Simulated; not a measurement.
# AlBFH5Si: reading failed and doubtful runs

Aim: try 3 inputs for AlBFH5Si as typed, read how each ends, and find what has to change.

Method: the settings change from run to run; program: unnamed code, Gaussian basis.

## 1. The molecule

The geometry comes from an earlier relaxation with PBE0-D4 in a triple-zeta def2 set; it is a stationary point, not always the lowest conformer.

SMILES `F[B]([AlH2])[SiH3]`, 9 atoms, charge 0, spin multiplicity 1.

Atoms are counted from 1 here; the program's logs count them from 0.

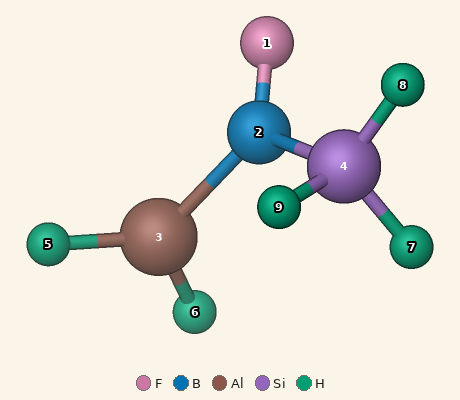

The structure; fluorine pink, boron blue, aluminium brown, silicon purple, hydrogen teal; atoms are numbered from 1 in the order of the file.

Geometry (Å):

```xyz
9

F     0.6150   -1.2630   -1.6736
B     0.2702   -0.4122   -0.7085
Al    0.4017    1.7255   -1.0588
Si   -0.3814   -1.1868    1.0739
H     1.7358    2.5234   -0.7134
H    -0.8561    2.5468   -1.5868
H    -1.7988   -0.7578    1.2637
H    -0.3037   -2.6676    1.2126
H     0.4055   -0.5549    2.1739
```

## 2. Attempt 1

Contents of in.yaml:

```yaml
crystal:
  periodic: [true, true, true]
  atoms:
    - {symbol: F, position_ang: [0.615031, -1.263006, -1.673637]}
    - {symbol: B, position_ang: [0.270219, -0.412238, -0.708543]}
    - {symbol: Al, position_ang: [0.401732, 1.725496, -1.058785]}
    - {symbol: Si, position_ang: [-0.381375, -1.186756, 1.073884]}
    - {symbol: H, position_ang: [1.735849, 2.523422, -0.713385]}
    - {symbol: H, position_ang: [-0.856118, 2.546788, -1.586758]}
    - {symbol: H, position_ang: [-1.798848, -0.757759, 1.263736]}
    - {symbol: H, position_ang: [-0.303666, -2.667576, 1.212633]}
    - {symbol: H, position_ang: [0.405474, -0.554871, 2.173855]}
basis:
  gaussian: {orbitals: pcseg-2}
hamiltonian: {xc: {name: CAM-B3LYP}}
```

On the command line:

```bash
$ dft run in.yaml --threads 2 --pin off --events-out ev --progress --plain --max-ram 4352MiB
```

What it wrote:

```text
Error: YAML parse error: error: line 2 column 3: crystal: missing field `lattice` (a structure is typed as `lattice` and `atoms`, a molecule's as `atoms` in Å alone, or read from a run's directory, `checkpoint`)
 --> <input>:2:3
  |
1 | crystal:
2 |   periodic: [true, true, true]
  |   ^ crystal: missing field `lattice` (a structure is typed as `lattice` and `atoms`, a molecule's as `atoms` in Å alone, or read from a run's directory, `checkpoint`)
3 |   atoms:
4 |     - {symbol: F, position_ang: [0.615031, -1.263006, -1.673637]}
  |
```

Wall time 0.05 s (2 threads of Arm Neoverse V1, shared host).

Diagnosis: The program refused the input. The molecule is marked periodic without a cell. Cure: set periodic to false, or give a lattice.

## 3. Attempt 2

Contents of in.yaml:

```yaml
crystal:
  periodic: [false, false, false]
  atoms:
    - {symbol: F, position_ang: [0.615031, -1.263006, -1.673637]}
    - {symbol: B, position_ang: [0.270219, -0.412238, -0.708543]}
    - {symbol: Al, position_ang: [0.401732, 1.725496, -1.058785]}
    - {symbol: Si, position_ang: [-0.381375, -1.186756, 1.073884]}
    - {symbol: H, position_ang: [1.735849, 2.523422, -0.713385]}
    - {symbol: H, position_ang: [-0.856118, 2.546788, -1.586758]}
    - {symbol: H, position_ang: [-1.798848, -0.757759, 1.263736]}
    - {symbol: H, position_ang: [-0.303666, -2.667576, 1.212633]}
    - {symbol: H, position_ang: [0.405474, -0.554871, 2.173855]}
basis:
  gaussian: {orbitals: pcseg-2}
hamiltonian: {xc: {name: HF}}
correlation: {method: mp2, frozen_orbitals: {F: 9}}
```

The command is unchanged.

What it wrote:

```text
Functional definition: HF
  name "HF"
  cite "Fock, Z. Phys. 61, 126 (1930) doi:10.1007/BF01340294"
  parent pbe
  exchange = exact_x
  correlation = 0
Error: "frozen_orbitals" has no count for B
```

Run time: 0.05 s. Hardware: 2 threads of Arm Neoverse V1, shared host.

What is wrong: Refused before any calculation. Frozen orbitals are typed for one element alone, and the program wants a count for each. Fix: leave frozen_orbitals out, or give every element a count that its core really has.

## 4. Attempt 3

Contents of in.yaml:

```yaml
crystal:
  periodic: [false, false, false]
  atoms:
    - {symbol: F, position_ang: [0.615031, -1.263006, -1.673637]}
    - {symbol: B, position_ang: [0.270219, -0.412238, -0.708543]}
    - {symbol: Al, position_ang: [0.401732, 1.725496, -1.058785]}
    - {symbol: Si, position_ang: [-0.381375, -1.186756, 1.073884]}
    - {symbol: H, position_ang: [1.735849, 2.523422, -0.713385]}
    - {symbol: H, position_ang: [-0.856118, 2.546788, -1.586758]}
    - {symbol: H, position_ang: [-1.798848, -0.757759, 1.263736]}
    - {symbol: H, position_ang: [-0.303666, -2.667576, 1.212633]}
    - {symbol: H, position_ang: [0.405474, -0.554871, 2.173855]}
basis:
  gaussian: {orbitals: def2-SVP}
hamiltonian: {xc: {name: CCSD(T)}}
```

Same command.

What it wrote:

```text
Error: YAML parse error: error: line 15 column 19: hamiltonian.xc: no functional is named "CCSD(T)"; the names, which are not case-sensitive, are SVWN5, SPW92, PBE, PBE0, PBEsol, revPBE, revPBE0, RPBE, rPW86-PBE, HSE06, wPBEh, LC-wPBE, HISS, HF, BLYP, B3LYP, B3LYP5, BHLYP, CAM-B3LYP, r2SCAN, r2SCANh, r2SCAN0, r2SCAN50, B97, wB97, wB97X, wB97X-V, B97M-V, wB97M-V, B2PLYP, B2GP-PLYP, PBE0-DH, PBE-QIDH
  --> <input>:15:19
   |
13 | basis:
14 |   gaussian: {orbitals: def2-SVP}
15 | hamiltonian: {xc: {name: CCSD(T)}}
   |                   ^ hamiltonian.xc: no functional is named "CCSD(T)"; the names, which are not case-sensitive, are SVWN5, SPW92, PBE, PBE0, PBEsol, revPBE, revPBE0, RPBE, rPW86-PBE, HSE06, wPBEh, LC-wPBE, HISS, HF, BLYP, B3LYP, B3LYP5, BHLYP, CAM-B3LYP, r2SCAN, r2SCANh, r2SCAN0, r2SCAN50, B97, wB97, wB97X, wB97X-V, B97M-V, wB97M-V, B2PLYP, B2GP-PLYP, PBE0-DH, PBE-QIDH
```

It took 0.05 s on 2 threads of Arm Neoverse V1, shared host.

Diagnosis: Refused before any calculation. The method's name isn't one that the program takes here. Fix: set xc to hf, put the coupled-cluster method under correlation, and drop any dispersion key.

## 5. How the tries ended

| attempt | level | ended | cause | time |
| --- | --- | --- | --- | --- |
| 1 | CAM-B3LYP/pcseg-2 | refused | the molecule is marked periodic without a cell | 0.05 s |
| 2 | MP2/pcseg-2 | refused | frozen orbitals are typed for one element alone, and the program wants a count for each | 0.05 s |
| 3 | CCSD(T)/def2-SVP | refused | the method's name isn't one that the program takes here | 0.05 s |

**Reading.** 3 refused. A refusal costs next to no computing time.
